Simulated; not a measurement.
# MgHO (doublet): correlated methods under varied settings at scale of all distances = 1.103

Aim: run MgHO (doublet) at one geometry under a spread of methods and options, and see what each costs and gives.

Computed with an electronic-structure code, Gaussian basis. Level: the settings change from run to run.

28 further runs of the same task are left out: 8 for a known fault of the program, 20 that didn't finish.

## 1. The geometry

The geometry derives from a PBE0/def2-TZVP stationary point (not a proven minimum). All distances are scaled together.

3 atoms, charge 0, spin multiplicity 2.

Atoms are counted from 1 here; the program's logs count them from 0.

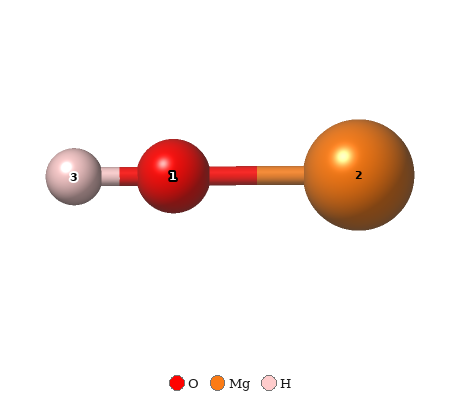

The geometry (oxygen red, magnesium orange, hydrogen pink); atoms are numbered from 1 in the order of the file.

## 2. NEVPT4(SD)(9,5)/6-31G

in.yaml reads:

```yaml
crystal:
  periodic: [false, false, false]
  atoms:
    - {symbol: O, position_ang: [0.000000, 0.000000, 0.301670]}
    - {symbol: Mg, position_ang: [0.000000, 0.000000, -1.648764]}
    - {symbol: H, position_ang: [0.000000, 0.000000, 1.347094]}
basis:
  gaussian: {orbitals: 6-31G}
magnetization: {spin_polarized: false, initial_magnetization: 1}
correlation: {method: fic_nevpt4_sd, electrons: outside_noble_gas, active_space: {window: {electrons: 9, orbitals: 5}, states: [{multiplicity: 2, weights: [1, 1, 1]}], root: 1}}
```

Run with:

```
$ dft run in.yaml --threads 1 --pin off --events-out ev --progress --plain --max-ram 2393MiB
```

Output:

```text
Functional definition: HF
  name "HF"
  cite "Fock, Z. Phys. 61, 126 (1930) doi:10.1007/BF01340294"
  parent pbe
  exchange = exact_x
  correlation = 0
436 factors; integrals over basis functions are off by at most 1.4e-7 eV
mean field evaluation 1: about -7479.8734 eV, gradient 4.0e1 eV
mean field evaluation 2: about -7479.8835 eV, gradient 4.0e1 eV
mean field evaluation 4: about -7483.6476 eV, gradient 1.6e0 eV
mean field evaluation 8: about -7483.6753 eV, gradient 1.0e-3 eV
mean field evaluation 16: about -7481.2253 eV, gradient 1.1e-1 eV
mean field -7483.67525712 eV, -275.0199930818 hartree, gradient 2.2e-6 eV, S^2 0.750000; 4 other end points of the search recorded, 0 dependent functions left out
reference -7483.67525712 eV, -275.0199930818 hartree; 11, 10 occupied and 13, 14 virtual orbitals, 436 factors
state -7482.07089377 eV, -274.9610338163 hartree
state -7480.83485956 eV, -274.9156103969 hartree
state -7480.83485956 eV, -274.9156103969 hartree
state -7482.07089377 eV, -274.9610338163 hartree; corrected -7487.74068131 eV, -275.1693946652 hartree
state -7480.83485956 eV, -274.9156103969 hartree; corrected -7484.61520029 eV, -275.0545353561 hartree
state -7480.83485956 eV, -274.9156103969 hartree; corrected -7484.61520029 eV, -275.0545353561 hartree
Total energy: -7484.61520029 eV, -275.0545353561 hartree
```

Run time: 0.67 s. Hardware: 1 thread of Arm Neoverse V1, shared host.

From the report: 3 determinants; active occupations (of the averaged states) 2.00, 2.00, 1.67, 1.67, 1.67.

## 3. CCSD(T) on ROHF/6-31G

in.yaml reads:

```yaml
crystal:
  periodic: [false, false, false]
  atoms:
    - {symbol: O, position_ang: [0.000000, 0.000000, 0.301670]}
    - {symbol: Mg, position_ang: [0.000000, 0.000000, -1.648764]}
    - {symbol: H, position_ang: [0.000000, 0.000000, 1.347094]}
basis:
  gaussian: {orbitals: 6-31G}
magnetization: {spin_polarized: false, initial_magnetization: 1}
correlation: {method: ccsd_t, electrons: outside_noble_gas}
accuracy: high
output: {forces: true}
```

Same command.

Output, cut to the lines that bear on the results:

```text
Functional definition: HF
  name "HF"
  cite "Fock, Z. Phys. 61, 126 (1930) doi:10.1007/BF01340294"
  parent pbe
[...]
467 factors; integrals over basis functions are off by at most 3.1e-9 eV
[...]
mean field -7483.67525716 eV, -275.0199930832 hartree, gradient 2.6e-8 eV, S^2 0.750000; 4 other end points of the search recorded, 0 dependent functions left out
[...]
determinant -7483.67525716 eV, -275.0199930832 hartree, with singles and doubles -7487.60408912 eV, -275.1643749948 hartree
determinant -7481.22566708 eV, -274.9299723081 hartree, with singles and doubles -7484.88433088 eV, -275.0644257232 hartree
6 core orbitals not correlated: weight in the atoms' cores, before any rotation towards them, 1.000 or more for the frozen orbitals, at most 0.000 for the correlated occupied ones
reference -7483.67525716 eV, -275.0199930832 hartree; 5, 4 occupied and 13, 14 virtual orbitals, 467 factors
second order -3.81439750 eV of doubles, -0.00300463 eV of singles
cycle   1  -3.92846955 eV  change    3.6e-4 eV  update   8.1e-4
[...]
cycle  19  -3.92833795 eV  change  -3.0e-10 eV  update  6.2e-10
perturbative correction -0.06836888 eV, -0.0025125101 hartree
[...]
Total energy: -7487.67196399 eV, -275.1668693503 hartree
Atom 0 at     0.000000     0.000000     0.301670 Å, force    -0.000000     0.000000     0.644333 eV/Å
Atom 1 at     0.000000     0.000000    -1.648764 Å, force     0.000000    -0.000000     2.574739 eV/Å
Atom 2 at     0.000000     0.000000     1.347094 Å, force     0.000000    -0.000000    -3.219073 eV/Å
Dipole moment:    -0.000000     0.000000    -0.221422 e Å
```

Wall time 1.4 s (1 thread of Arm Neoverse V1, shared host).

From the report: correlation -3.9967 eV; T1 0.030; largest double amplitude 0.05.

## 4. CCSDT(Q)/B on ROHF/STO-3G

Changes to in.yaml since step 3:

```diff
@@ -7,6 +7,5 @@
 basis:
-  gaussian: {orbitals: 6-31G}
+  gaussian: {orbitals: STO-3G}
 magnetization: {spin_polarized: false, initial_magnetization: 1}
-correlation: {method: ccsd_t, electrons: outside_noble_gas}
+correlation: {method: ccsdt_q_b, electrons: outside_noble_gas}
 accuracy: high
-output: {forces: true}
```

The command is unchanged.

Output, cut to the lines that bear on the results:

```text
Functional definition: HF
  name "HF"
  cite "Fock, Z. Phys. 61, 126 (1930) doi:10.1007/BF01340294"
  parent pbe
[...]
241 factors; integrals over basis functions are off by at most 2.2e-7 eV
[...]
mean field -7385.32165668 eV, -271.4055649323 hartree, gradient 1.2e-8 eV, S^2 0.750000; 4 other end points of the search recorded, 0 dependent functions left out
[...]
determinant -7385.32165668 eV, -271.4055649323 hartree, with singles and doubles -7386.53303450 eV, -271.4500822461 hartree
determinant -7383.37148665 eV, -271.3338975054 hartree, with singles and doubles -7385.21542157 eV, -271.4016608639 hartree
6 core orbitals not correlated: weight in the atoms' cores, before any rotation towards them, 1.000 or more for the frozen orbitals, at most 0.000 for the correlated occupied ones
reference -7385.32165668 eV, -271.4055649323 hartree; 5, 4 occupied and 4, 5 virtual orbitals, 241 factors
second order -0.89738562 eV of doubles, -0.00546547 eV of singles
cycle   1  -1.05645669 eV  change   -1.5e-1 eV  update   6.6e-2
[...]
cycle  29  -1.27009193 eV  change   3.9e-10 eV  update  3.5e-10
perturbative correction -0.00125459 eV, -0.0000461052 hartree
Total energy: -7386.59300321 eV, -271.4522860553 hartree
```

Run time: 2.8 s. Hardware: 1 thread of Arm Neoverse V1, shared host.

From the report: correlation -1.2713 eV; T1 0.023; largest double amplitude 0.07.

## 5. NEVPT4(SD)(7,4)/6-31G*

Changes to in.yaml since step 4:

```diff
@@ -7,5 +7,5 @@
 basis:
-  gaussian: {orbitals: STO-3G}
+  gaussian: {orbitals: "6-31G*", fitting: {mean_field: def2-universal-jkfit}}
 magnetization: {spin_polarized: false, initial_magnetization: 1}
-correlation: {method: ccsdt_q_b, electrons: outside_noble_gas}
+correlation: {method: fic_nevpt4_sd, electrons: outside_noble_gas, active_space: {window: {electrons: 7, orbitals: 4}}}
 accuracy: high
```

The command is unchanged.

Output, cut to the lines that bear on the results:

```text
Functional definition: HF
  name "HF"
  cite "Fock, Z. Phys. 61, 126 (1930) doi:10.1007/BF01340294"
  parent pbe
[...]
207 factors; integrals over basis functions are off by at most 2.6e-1 eV
[...]
mean field -7484.03209275 eV, -275.0331065493 hartree, gradient 4.4e-9 eV, S^2 0.750000; 4 other end points of the search recorded, 0 dependent functions left out
reference -7484.03209275 eV, -275.0331065493 hartree; 11, 10 occupied and 25, 26 virtual orbitals, 207 factors
state -7484.03209275 eV, -275.0331065493 hartree
state -7484.03209275 eV, -275.0331065493 hartree; corrected -7489.73603146 eV, -275.2427224307 hartree
state -7481.50296256 eV, -274.9401627294 hartree
state -7481.50296256 eV, -274.9401627294 hartree; corrected -7486.80458661 eV, -275.1349938193 hartree
state -7484.03209275 eV, -275.0331065493 hartree; corrected -7489.73603146 eV, -275.2427224307 hartree
WARN: 3 active orbitals are nearly empty or full. The corrections depend on them more than the energy does, and are more stable in an active space without them
Total energy: -7489.73603146 eV, -275.2427224307 hartree
```

Wall time 0.78 s (1 thread of Arm Neoverse V1, shared host).

From the report: 2 determinants; active occupations 2.00, 2.00, 2.00, 1.00. The report marks this result as in doubt.

## 6. BCCD/6-31G

in.yaml reads:

```yaml
crystal:
  periodic: [false, false, false]
  atoms:
    - {symbol: O, position_ang: [0.000000, 0.000000, 0.301670]}
    - {symbol: Mg, position_ang: [0.000000, 0.000000, -1.648764]}
    - {symbol: H, position_ang: [0.000000, 0.000000, 1.347094]}
basis:
  gaussian: {orbitals: 6-31G}
magnetization: {spin_polarized: true, initial_magnetization: 1}
hamiltonian: {xc: {name: PBE}}
correlation: {method: bccd, electrons: outside_noble_gas}
output: {forces: true}
```

The command is unchanged.

Output, cut to the lines that bear on the results:

```text
Functional definition: PBE
  name "PBE"
  cite "Perdew, Burke & Ernzerhof, Phys. Rev. Lett. 77, 3865 (1996) doi:10.1103/PhysRevLett.77.3865"
  parent pbe
[...]
242 factors; integrals over basis functions are off by at most 2.6e-4 eV
[...]
mean field -7500.88804237 eV, -275.6525512725 hartree, gradient 6.1e-6 eV, S^2 0.754819; 3 other end points of the search recorded, 0 dependent functions left out
6 core orbitals not correlated: weight in the atoms' cores, before any rotation towards them, 1.000 or more for the frozen orbitals, at most 0.000 for the correlated occupied ones
reference -7483.11137574 eV, -274.9992708235 hartree; 5, 4 occupied and 13, 14 virtual orbitals, 242 factors
second order -4.38833918 eV of doubles, -0.37471913 eV of singles
cycle   1  -4.05275876 eV  change    6.9e-1 eV  update   1.4e-1
[...]
cycle  13  -4.38408042 eV  change    1.3e-6 eV  update   1.2e-6
[...]
Total energy: -7487.49545616 eV, -275.1603828072 hartree
Atom 0 at     0.000000     0.000000     0.301670 Å, force    -0.000000     0.000000     0.686216 eV/Å
Atom 1 at     0.000000     0.000000    -1.648764 Å, force    -0.000000     0.000000     2.658052 eV/Å
Atom 2 at     0.000000     0.000000     1.347094 Å, force    -0.000000     0.000000    -3.344268 eV/Å
Dipole moment:     0.000000    -0.000000    -0.265264 e Å
```

It took 2.8 s on 1 thread of Arm Neoverse V1, shared host.

From the report: ⟨S²⟩ of the determinant 0.755 (pure doublet: 0.75); correlation -4.3841 eV; largest double amplitude 0.05.

## 7. CASSCF(3,6)/6-31G

in.yaml reads:

```yaml
crystal:
  periodic: [false, false, false]
  atoms:
    - {symbol: O, position_ang: [0.000000, 0.000000, 0.301670]}
    - {symbol: Mg, position_ang: [0.000000, 0.000000, -1.648764]}
    - {symbol: H, position_ang: [0.000000, 0.000000, 1.347094]}
basis:
  gaussian: {orbitals: 6-31G}
magnetization: {spin_polarized: false, initial_magnetization: 1}
correlation: {active_space: {window: {electrons: 3, orbitals: 6}}}
accuracy: high
output: {forces: true}
```

The command is unchanged.

Output, cut to the lines that bear on the results:

```text
Functional definition: HF
  name "HF"
  cite "Fock, Z. Phys. 61, 126 (1930) doi:10.1007/BF01340294"
  parent pbe
[...]
467 factors; integrals over basis functions are off by at most 3.1e-9 eV
[...]
mean field -7483.67525716 eV, -275.0199930832 hartree, gradient 2.6e-8 eV, S^2 0.750000; 4 other end points of the search recorded, 0 dependent functions left out
reference -7483.67525716 eV, -275.0199930832 hartree; 11, 10 occupied and 13, 14 virtual orbitals, 467 factors
state -7484.39975663 eV, -275.0466179479 hartree
[...]
Total energy: -7484.39975663 eV, -275.0466179479 hartree
Atom 0 at     0.000000     0.000000     0.301670 Å, force    -0.000000    -0.000000     0.635630 eV/Å
Atom 1 at     0.000000     0.000000    -1.648764 Å, force    -0.000000    -0.000000     2.852836 eV/Å
Atom 2 at     0.000000     0.000000     1.347094 Å, force     0.000000     0.000000    -3.488466 eV/Å
Dipole moment:    -0.000000    -0.000000    -0.401823 e Å
```

It took 4 s on 1 thread of Arm Neoverse V1, shared host.

From the report: 90 determinants; active occupations 1.97, 1.00, 0.03, 0.00, 0.00, 0.00.

## 8. CCSD(T) on UHF/6-31++G**

in.yaml reads:

```yaml
crystal:
  periodic: [false, false, false]
  atoms:
    - {symbol: O, position_ang: [0.000000, 0.000000, 0.301670]}
    - {symbol: Mg, position_ang: [0.000000, 0.000000, -1.648764]}
    - {symbol: H, position_ang: [0.000000, 0.000000, 1.347094]}
basis:
  gaussian: {orbitals: "6-31++G**"}
magnetization: {spin_polarized: true, initial_magnetization: 1}
correlation: {method: ccsd_t, electrons: valence}
```

The command is unchanged.

Output, cut to the lines that bear on the results:

```text
Functional definition: HF
  name "HF"
  cite "Fock, Z. Phys. 61, 126 (1930) doi:10.1007/BF01340294"
  parent pbe
[...]
400 factors; integrals over basis functions are off by at most 7.2e-4 eV
[...]
mean field -7484.52572720 eV, -275.0512472810 hartree, gradient 2.8e-6 eV, S^2 0.750691; 5 other end points of the search recorded, 0 dependent functions left out
determinant -7484.52572720 eV, -275.0512472810 hartree, with singles and doubles -7490.74532544 eV, -275.2798133003 hartree
determinant -7481.86498462 eV, -274.9534667945 hartree, with singles and doubles -7487.57829781 eV, -275.1634271816 hartree
2 core orbitals not correlated: weight in the atoms' cores, before any rotation towards them, 1.000 or more for the frozen orbitals, at most 0.000 for the correlated occupied ones
reference -7484.52572720 eV, -275.0512472810 hartree; 9, 8 occupied and 37, 38 virtual orbitals, 400 factors
second order -6.16214742 eV of doubles, -0.00000000 eV of singles
cycle   1  -6.21505738 eV  change   -2.1e-1 eV  update   2.1e-2
[...]
cycle   9  -6.23311623 eV  change   -5.5e-6 eV  update   1.3e-5
perturbative correction -0.15417199 eV, -0.0056657161 hartree
Total energy: -7490.91301542 eV, -275.2859757936 hartree
```

Wall time 4.3 s (1 thread of Arm Neoverse V1, shared host).

From the report: ⟨S²⟩ of the determinant 0.751 (pure doublet: 0.75); correlation -6.3873 eV; T1 0.016; largest double amplitude 0.03.

## 9. CASSCF(1,4)/6-31G

in.yaml reads:

```yaml
crystal:
  periodic: [false, false, false]
  atoms:
    - {symbol: O, position_ang: [0.000000, 0.000000, 0.301670]}
    - {symbol: Mg, position_ang: [0.000000, 0.000000, -1.648764]}
    - {symbol: H, position_ang: [0.000000, 0.000000, 1.347094]}
basis:
  gaussian: {orbitals: 6-31G}
magnetization: {spin_polarized: false, initial_magnetization: 1}
correlation: {active_space: {window: {electrons: 1, orbitals: 4}, states: [{multiplicity: 2, weights: [1, 1, 1, 1]}], root: 3}}
output: {forces: true}
```

Same command.

Output, cut to the lines that bear on the results:

```text
Functional definition: HF
  name "HF"
  cite "Fock, Z. Phys. 61, 126 (1930) doi:10.1007/BF01340294"
  parent pbe
[...]
436 factors; integrals over basis functions are off by at most 1.4e-7 eV
[...]
mean field -7483.67525712 eV, -275.0199930818 hartree, gradient 2.2e-6 eV, S^2 0.750000; 4 other end points of the search recorded, 0 dependent functions left out
reference -7483.67525712 eV, -275.0199930818 hartree; 11, 10 occupied and 13, 14 virtual orbitals, 436 factors
state -7483.65014599 eV, -275.0190702649 hartree
state -7479.66287639 eV, -274.8725408098 hartree
state -7479.66287639 eV, -274.8725408098 hartree
state -7477.77863294 eV, -274.8032961401 hartree
[...]
Total energy: -7477.77863294 eV, -274.8032961401 hartree
Atom 0 at     0.000000     0.000000     0.301670 Å, force     0.000000    -0.000000     0.638054 eV/Å
Atom 1 at     0.000000     0.000000    -1.648764 Å, force    -0.000000     0.000000     3.620452 eV/Å
Atom 2 at     0.000000     0.000000     1.347094 Å, force     0.000000    -0.000000    -4.258506 eV/Å
Dipole moment:     0.000000    -0.000000    -0.863775 e Å
```

Run time: 0.57 s. Hardware: 1 thread of Arm Neoverse V1, shared host.

From the report: 4 determinants; active occupations (of the averaged states) 0.25, 0.25, 0.25, 0.25.

## 10. HF/6-31G

Changes to in.yaml since step 9:

```diff
@@ -9,3 +9,3 @@
 magnetization: {spin_polarized: false, initial_magnetization: 1}
-correlation: {active_space: {window: {electrons: 1, orbitals: 4}, states: [{multiplicity: 2, weights: [1, 1, 1, 1]}], root: 3}}
-output: {forces: true}
+hamiltonian: {xc: hf}
+output: {orbitals: {seedname: orbitals}}
```

Same command.

Output:

```text
Functional definition: HF
  name "HF"
  cite "Fock, Z. Phys. 61, 126 (1930) doi:10.1007/BF01340294"
  parent pbe
  exchange = exact_x
  correlation = 0
242 factors; integrals over basis functions are off by at most 2.6e-4 eV
mean field evaluation 1: about -7479.8734 eV, gradient 4.0e1 eV
mean field evaluation 2: about -7479.8834 eV, gradient 4.0e1 eV
mean field evaluation 4: about -7483.6475 eV, gradient 1.6e0 eV
mean field evaluation 8: about -7483.6751 eV, gradient 1.0e-3 eV
mean field evaluation 16: about -7481.2244 eV, gradient 2.8e-1 eV
mean field -7483.67514797 eV, -275.0199890708 hartree, gradient 1.6e-5 eV, S^2 0.750000; 0 other end points of the search recorded, 0 dependent functions left out
reference -7483.67514797 eV, -275.0199890708 hartree; 11, 10 occupied and 13, 14 virtual orbitals, 242 factors
Total energy: -7483.67514797 eV, -275.0199890708 hartree
```

It took 0.15 s on 1 thread of Arm Neoverse V1, shared host.

## 11. All runs side by side

Where basis and cores are those of an earlier FCI/6-31G run (-7487.6958 eV), and the state is the same kind, the miss against it is given. † marks a result that the program doubts.

```
                                               level         correlated  functions  energy (eV)  from FCI (meV)    time
NEVPT4(SD)(9,5)/6-31G (excited root 1 of an average)  outside noble gas         24   -7484.6152                  0.67 s
                               CCSD(T) on ROHF/6-31G  outside noble gas         24   -7487.6720            23.8   1.4 s
                           CCSDT(Q)/B on ROHF/STO-3G  outside noble gas         15   -7386.5930                   2.8 s
                            NEVPT4(SD)(7,4)/6-31G* †  outside noble gas         36   -7489.7360                  0.78 s
                        BCCD/6-31G (on PBE orbitals)  outside noble gas         24   -7487.4955           200.3   2.8 s
                                   CASSCF(3,6)/6-31G                            24   -7484.3998          3296.0     4 s
                            CCSD(T) on UHF/6-31++G**            valence         48   -7490.9130                   4.3 s
    CASSCF(1,4)/6-31G (excited root 3 of an average)                            24   -7477.7786                  0.57 s
                                            HF/6-31G                            24   -7483.6751          4020.6  0.15 s
```

## 12. What came out

```
quantity                            value
    runs                                9
quickest                 HF/6-31G, 0.15 s
 slowest  CCSD(T) on UHF/6-31++G**, 4.3 s
```

In words: Total energies in different bases, with other cores or another treatment of relativity can't be set against each other. CCSD(T) on UHF/6-31++G** took 29 times as long as HF/6-31G; the jobs differ in more than the method. Among the correlated runs with a miss given, it spans +24 to +200 meV. Hartree-Fock, CASSCF and CASCI lack dynamic correlation by design. Cores frozen from Kohn-Sham orbitals shift the total energy.
